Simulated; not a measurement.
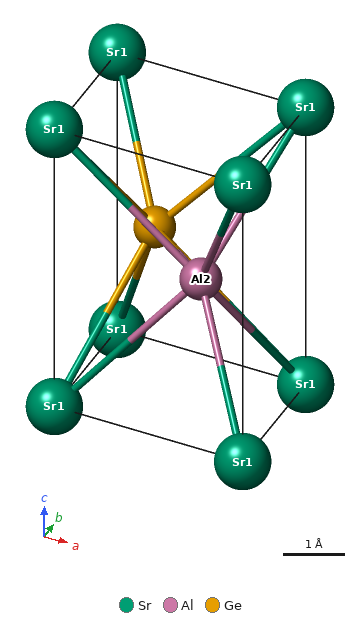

*The input geometry (ball-and-stick view of the cell of the calculation, seen slightly off an axis; atoms are numbered from 1 in the order of the input).*

# Single-point calculation of SrAlGe

The run: single-point calculation of SrAlGe (P1, 3 atoms in the cell). Method and program: DFT PBE, scalar-relativistic, plane waves, PAW, no spin polarisation.

The structure derives from a Materials Project entry. Figures and captions count atoms from 1; the log counts them from 0 in places.

**The program's output**
```
Engine: dft, aarch64-unknown-linux-gnu
Pseudopotentials: kind: paw
Pseudopotential: Sr, paw, valence charge 10, recommended cutoff 420 eV (normal), Sr.paw
Pseudopotential: Al, paw, valence charge 3, recommended cutoff 420 eV (normal), Al.paw
Pseudopotential: Ge, paw, valence charge 14, recommended cutoff 420 eV (normal), Ge.paw
Functional definition: PBE
  parameter kappa = 0.804
  parameter beta = 0.06672455060314922
  exchange = pbe_x(kappa = kappa, mu = beta*pi^2/3)
  correlation = pbe_c(beta = beta)
Crystal: 3 atoms, lattice volume = 76.402 Å³
Basis set: ecut = 500 eV, 1943 PW (Γ), exchange–correlation on 64×64×72 points (8 copies of the dense FFT grid, shifted against one another)
Bands: 18, of which v1, the nominal top of the filled ones, is band 14 counted from 1 (13 counted from 0)
Symmetry: 1 space group operations
Space group: P1 (ITA 1), of the structure as read, at distance tolerance 4.2e-5 Å
k-points: 325 of 648 (time reversal used)
Non-local potential: Sr, projectors of the file, l = 0: 3, l = 1: 2, l = 2: 2
Non-local potential: Al, projectors of the file, l = 0: 2, l = 1: 2, l = 2: 1
Non-local potential: Ge, projectors of the file, l = 0: 2, l = 1: 2, l = 2: 3, l = 3: 1
PAW form: soft (Blöchl's): semilocal exchange-correlation on the pseudo side does not see the compensation charge
PAW one-centre angular grid: Sr, 110 points (default); XC on 64 Gauss nodes
PAW one-centre angular grid: Al, 110 points (default); XC on 64 Gauss nodes
PAW one-centre angular grid: Ge, 590 points (default); XC on 64 Gauss nodes
Initial density: superposition of atomic densities (neutral atoms: chi_scale 0, normalization atom), corrected by the library's trained network
Initial wavefunctions: pseudopotential atomic-orbital guess
Functional: x = pbe(κ = 0.804, μ = 0.2195149727645171), c = pbe(β = 0.06672455060314922)
SCF iter   1: F=—  HF=-8378.074810 eV  |F-HF|=—  |Δ(HF+E_count)|=         —  Δρ=3.37e-3  dr2=2.61e-2  ethr=1.77e-3  ⟨swp⟩=7.5  Hψ=36558  notcnv=0
preconditioner: auto → Kerker (q_TF=auto, 2.294 Å⁻¹)  [metal: Δε(μ)=0.007 eV  Ē_g=6.838 eV  σ=0.050 eV  W_gap=0.07  n_scr=20 (ndim 8)  ℏωp=12.7 eV  f_vac=0.000  D(μ)=1.32/eV (n_scr^D=8)]
SCF iter   2: F=—  HF=-8378.070620 eV  |F-HF|=—  |Δ(HF+E_count)|=   4.19e-3  Δρ=2.31e-3  dr2=1.36e-2  ethr=9.68e-5  ⟨swp⟩=1.7  Hψ=8950  notcnv=0  defer=12
SCF iter   3: F=—  HF=-8378.066865 eV  |F-HF|=—  |Δ(HF+E_count)|=   3.76e-3  Δρ=5.95e-4  dr2=4.27e-4  ethr=5.04e-5  ⟨swp⟩=2.0  Hψ=8527  notcnv=0  defer=13
SCF iter   4: F=—  HF=-8378.066869 eV  |F-HF|=—  |Δ(HF+E_count)|=   3.76e-6  Δρ=3.25e-4  dr2=1.69e-4  ethr=1.58e-6  ⟨swp⟩=2.0  Hψ=9795  notcnv=0  defer=13
SCF iter   5: F=—  HF=-8378.066795 eV  |F-HF|=—  |Δ(HF+E_count)|=   7.36e-5  Δρ=1.48e-4  dr2=3.97e-5  ethr=6.28e-7  ⟨swp⟩=2.0  Hψ=9784  notcnv=0  defer=13
SCF iter   6: F=—  HF=-8378.066770 eV  |F-HF|=—  |Δ(HF+E_count)|=   2.55e-5  Δρ=4.30e-5  dr2=2.96e-6  ethr=1.47e-7  ⟨swp⟩=2.0  Hψ=9810  notcnv=0  defer=54
SCF iter   7: F=—  HF=-8378.066770 eV  |F-HF|=—  |Δ(HF+E_count)|=   3.23e-7  Δρ=9.47e-6  dr2=1.29e-7  ethr=1.10e-8  ⟨swp⟩=2.7  Hψ=9361  notcnv=0  defer=56
SCF iter   8: F=-8378.066770 eV  HF=-8378.066770 eV  |F-HF|=2.20e-10  |Δ(HF+E_count)|=   1.09e-8  Δρ=3.01e-6  dr2=1.43e-8  ethr=3.70e-10  ⟨swp⟩=7.3  Hψ=28556  notcnv=0
SCF 1 converged in 8 iterations: F = -8378.066770 eV  dr2 = 1.43e-8
  greatest PAW one-centre occupation: 0.998 electrons in one spin orbital (limit 2), on the Ge atom at site 2 (counted from 0), in its partial waves of l = 2
```

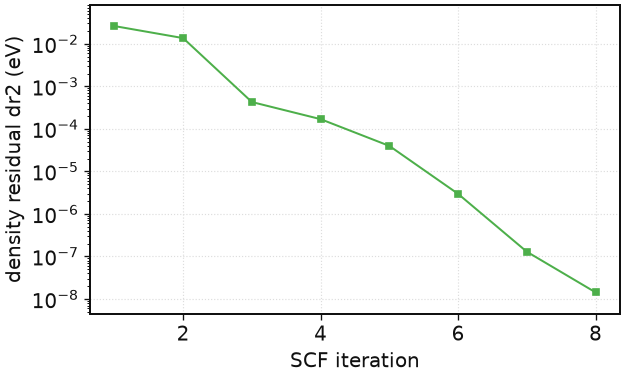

*Convergence of the self-consistent field: density residual dr2 against the SCF iteration.*

The residual falls at every step.

```
SCF converged after 8 iterations
Free energy (F): -8378.066770 eV
Harris-Foulkes:  -8378.066770 eV  (|F-HF|=2.20e-10)
Internal energy: -8378.065181 eV  (E = F + TS)
E sigma→0 (E₀):  -8378.065975 eV
Entropy (-TS):   -0.001589 eV (-0.530 meV/atom)
Fermi energy:    8.092731 eV
--- Per-component energies (eV) ---
  E_band       = -240.283479
  E_kinetic    = 379.318212
  E_local      = -3335.563137  (includes V_loc(G=0)·N_el)
  E_nonlocal   = 630.745525
  E_hartree    = 1349.275954
  E_xc         = -288.468825
  E_vxc        = -255.474923  (∫ρ·V_xc dr)
  E_paw        = -5182.202637  (= ΣΔE_a)
  E_vpaw       = -357.862424  (= ΣTr[D̂ρ^β])
  E_aug_tail   = 0.000013  (compensation charges beyond the density's cutoff)
  E_ewald      = -1931.170286
  E_smearing   = -0.001589  (= −TS)
  E_closure    = 0.000000  (closes the sum)
  Σ components = -8378.066770   (vs F -8378.066770, Δ=0.00e0)
--- Forces (eV/Å), atoms counted from 1 ---
  atom   1  Sr    -0.10412171    -0.00593555     0.20304156
  atom   2  Al    -0.75225625    -0.16597134    -0.09070692
  atom   3  Ge     0.85637880     0.17190714    -0.11233603
  max |Σ_I F_I| component: 1.38e-6 eV/Å
--- Stress (GPa, compression-positive) ---
        1.630497       1.351336       0.052228
        1.351335       1.114839       0.032802
        0.052228       0.032802       0.294664
  P = ⅓ Tr σ = 1.0133 GPa (10.133 kbar)
--- Band table (eV; the first three rows and the last of 325) ---
  k-point 0: bands = ["-27.4352", "-16.3161", "-16.3120", "-16.2788", "-16.2760", "-16.2724", "-9.5424", "-9.3932", "-9.3918", "-2.2777", "6.2437", "6.5004", "6.8805", "7.3720", "8.5669", "10.4015", "10.9204", "12.1308"]
  k-point 1: bands = ["-27.4350", "-16.3161", "-16.3120", "-16.2787", "-16.2761", "-16.2725", "-9.5552", "-9.3925", "-9.3910", "-2.2115", "5.5796", "6.5490", "6.9259", "7.9007", "8.8290", "10.1089", "10.5338", "12.0506"]
  k-point 2: bands = ["-27.4345", "-16.3161", "-16.3119", "-16.2785", "-16.2762", "-16.2726", "-9.5857", "-9.3909", "-9.3891", "-2.0437", "4.6934", "6.6662", "7.0329", "8.3372", "9.6667", "9.6928", "10.0187", "11.3785"]
  k-point 324: bands = ["-27.4262", "-16.3158", "-16.3091", "-16.2774", "-16.2769", "-16.2730", "-9.5480", "-9.5198", "-9.4391", "-0.9662", "2.3907", "5.3062", "6.4756", "8.3334", "9.0956", "10.5241", "11.4589", "11.9677"]
--- Bader charges: 3 sites ---
  site symbol  charge [e]  shift [e]
     0     Sr      1.2630     0.0000
     1     Al      0.9241     0.0014
     2     Ge     -2.1870     0.0014
  estimated error of the sums over rays = 7.8e-4 e
```

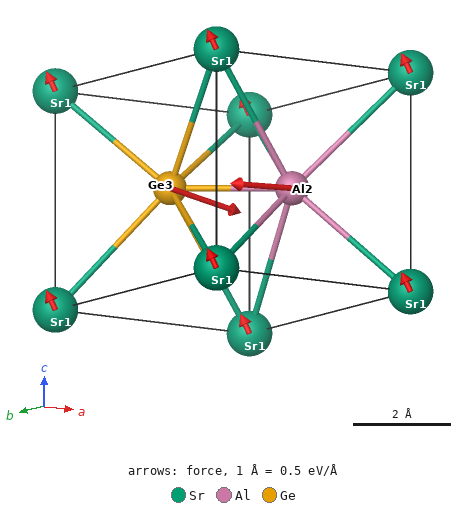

*Forces on the atoms as red arrows (ball-and-stick view of the cell of the calculation, seen at an oblique angle; atoms are numbered from 1 in the order of the input).*

The largest act on Ge3 (0.88 eV/Å); Al2 (0.78 eV/Å). The geometry is not a stationary point of this energy.

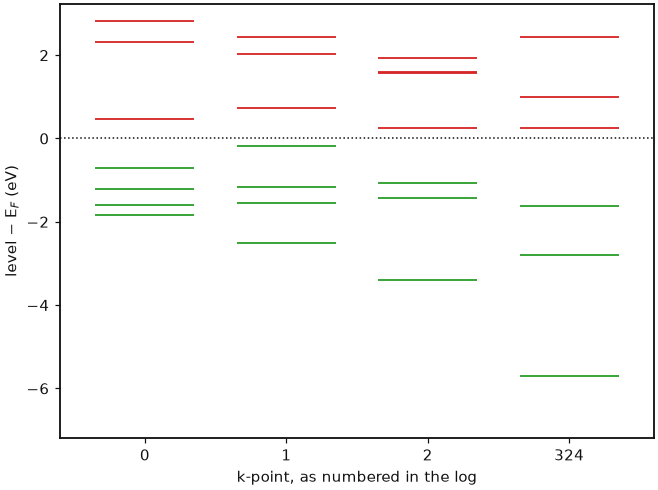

*Kohn–Sham levels near the Fermi level (dotted) at the few k-points that the log prints; levels within 0.02 eV of each other stand side by side.*

The system is metallic on the full mesh.

This output came from the following input.

**Input file**
```yaml
crystal:
  lattice:
    - [4.2965194819, 0.0, 0.0]
    - [-2.148259741, 3.7208950192, 0.0]
    - [0.0, 0.0, 4.77902219]
  atoms:
    - { symbol: Sr, position: [0.0, 0.0, 0.0] }
    - { symbol: Al, position: [0.66666667, 0.33333333, 0.5] }
    - { symbol: Ge, position: [0.3111366605, 0.6638054616, 0.5251325078] }
basis:
  ecutwfc: 500
  fft_grid_basis: typed
kpoints:
  mp_grid: { grid: [9, 9, 8] }
hamiltonian:
  xc: pbe
  pseudopotentials: { kind: paw }
scf:
  occupations: { method: gaussian, width: 0.05 }
output:
  forces: true
  stress: true
  eigenvalues: true
  bader: true
  write_density: true
  volumetric_format: npy
```

Run as:
```bash
dft run input.yaml --threads 1 --pin off --max-ram 2560MiB --backend cpu --events-out ev --progress --plain --runs-dir out
```

**Key numbers**

```tsv
quantity	value
outcome	converged
space group (tolerance 0.01 Å)	P1 (1)
electrons treated	27
free energy	−8378.0668 eV
Fermi energy	8.093 eV
gap on the k-point mesh	none (metallic)
pressure	1.01 GPa
largest force (length of the vector)	0.881 eV/Å
hardware	1 thread of Arm Neoverse N1, 98 GiB of memory available, shared host
wall time	2.7 min
peak memory	0.78 GiB
```
